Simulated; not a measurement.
**Zn₂S₂ (charge +1): single-point calculation**

- system: Zn₂S₂, charge +1, multiplicity 2
- method: UKS PBE0-D4/def2-TZVP

The geometry comes from this level: r2SCAN-D4/def2-SVP.

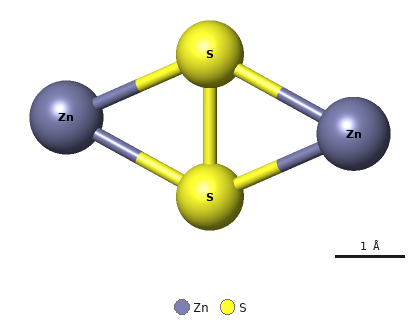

Fig. 1: The structure as given in the input (ball-and-stick view, seen at a tilt). Sticks mark near contacts.

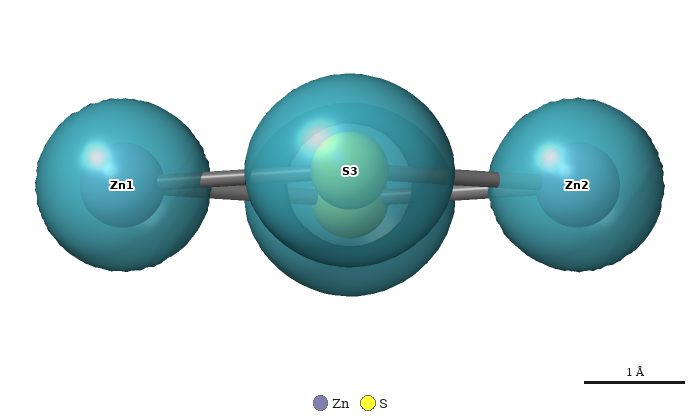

Fig. 2: Isosurface of the electron density at 0.5 e/Å³ (cyan), seen from the side. At this value the surface falls into three separate pieces. It is pinched off along the Zn–S (2.52 Å) contacts. On the grid the lowest density along these lines, outside the cores, is 0.97 e/Å³ (S–S, 2.08 Å) and 0.31 e/Å³ (Zn–S, 2.52 Å).

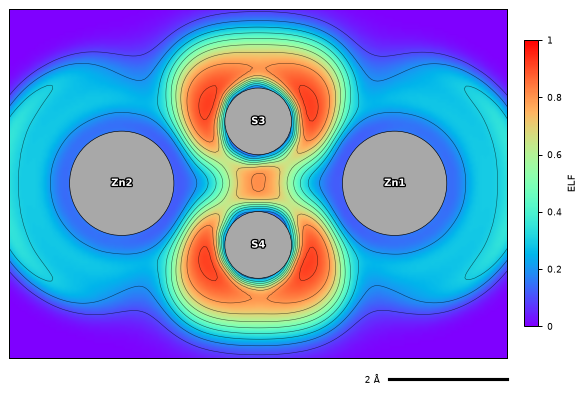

Fig. 3: Electron localisation function on the molecular plane. Grey discs, where drawn, cover atomic cores. S–S (2.08 Å): the ELF peaks at about 0.80 between the atoms (a covalent bond). Zn–S (2.52 Å): the ELF peaks at about 0.80 in the valence shell of S, 0.9 Å from its nucleus, and is about 0.40 at the midpoint (ionic bonding with no shared pair).

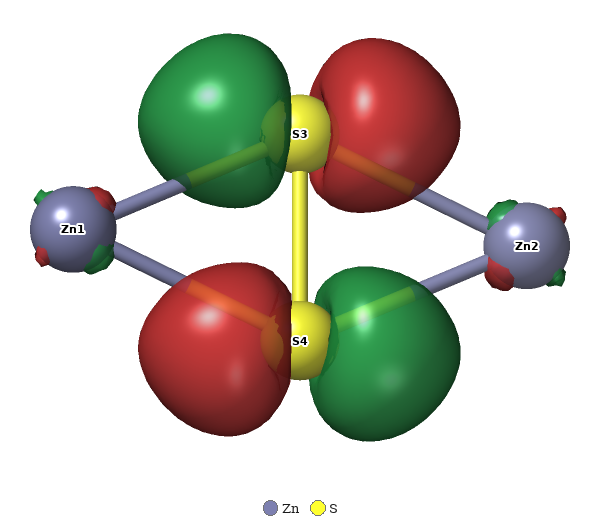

Fig. 4: The HOMO−1 (β) at ±0.15 Å⁻³ᐟ² (green and red are the two phases), seen at a tilt. By Hirshfeld shares it lies mainly on S3 (40 %), S4 (40 %), Zn1 (10 %) and Zn2 (10 %); it is symmetric in the molecular plane (σ or in-plane lone-pair type); it is gerade (even under inversion). Its energy is −12.14 eV.

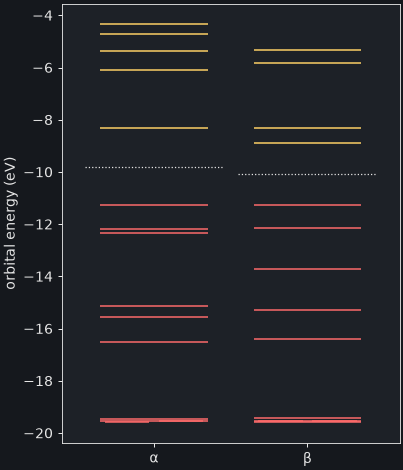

Fig. 5: Orbital energies near the frontier for α and β spins; the dotted line parts filled from empty levels, and levels within 0.02 eV of each other stand side by side. α: highest filled −11.26 eV, lowest empty −8.32 eV, 2.94 eV apart; β: highest filled −11.26 eV, lowest empty −8.89 eV, 2.37 eV apart.

The input and output of the run follow.

The input:
```yaml
crystal:
  periodic: [false, false, false]
  atoms:
    - {symbol: Zn, position_ang: [-0.907997, 0.872939, 1.921614]}
    - {symbol: Zn, position_ang: [0.910102, -0.871594, -1.922216]}
    - {symbol: S, position_ang: [-0.672722, -0.794015, 0.042940]}
    - {symbol: S, position_ang: [0.670617, 0.792670, -0.042327]}
basis:
  gaussian: {orbitals: def2-TZVP, initial_orbitals: start.molden}
total_charge: 1
magnetization: {spin_polarized: true, initial_magnetization: 1}
hamiltonian: {xc: pbe0, dispersion: d4}
scf: {omitted_lower_state_checks: [starts]}
output: {orbitals: {seedname: orbitals}}
```

Command:
```bash
dft run in.yaml --threads 4 --pin off --events-out ev --progress --plain --max-ram 4787MiB
```

Output:
```
Functional definition: PBE0
  name "PBE0"
  cite "Adamo & Barone, J. Chem. Phys. 110, 6158 (1999) doi:10.1063/1.478522"
  cite "Perdew, Burke & Ernzerhof, Phys. Rev. Lett. 77, 3865 (1996) doi:10.1103/PhysRevLett.77.3865"
  parent pbe
  parameter a = 0.25
  parameter kappa = 0.804
  parameter beta = 0.06672455060314922
  exchange = (1 - a)*pbe_x(kappa = kappa, mu = beta*pi^2/3) + a*exact_x
  correlation = pbe_c(beta = beta)
these checks for a lower state are left out or cut short: starts
1253 factors; integrals over basis functions are off by at most 7.3e-4 eV
mean field evaluation 1: about -118479.1980 eV, gradient 1.2e2 eV
mean field evaluation 2: about -118482.1838 eV, gradient 5.3e0 eV
mean field evaluation 4: about -118482.5889 eV, gradient 5.9e-1 eV
mean field evaluation 8: about -118482.6496 eV, gradient 1.2e-2 eV
mean field -118482.65050796 eV, -4354.1570957426 hartree, gradient 3.0e-5 eV, S^2 1.176306; 0 other end points of the search recorded, 0 dependent functions left out
reference -118482.65054275 eV, -4354.1570970209 hartree; 46, 45 occupied and 124, 125 virtual orbitals, 1253 factors
Total energy: -118482.78453691 eV, -4354.1620212157 hartree
Checks for a lower state left out: starts
```

Key numbers:

- outcome: converged
- total energy: −118482.7845 eV
- mean-field energy: −118482.6505 eV
- dispersion energy: −0.1340 eV
- ⟨S²⟩: 1.176
- SCF solution under orbital rotations: stable
- HOMO (either spin): −11.26 eV
- LUMO (either spin): −8.89 eV
- hardware: 4 threads of Arm Neoverse V1, 23 GiB of memory available, shared host
- wall time: 11 s (CPU time 41 s)
- peak memory: 0.66 GiB

⟨S²⟩ is 1.18 against 0.75 for a pure state: the solution is spin-contaminated.
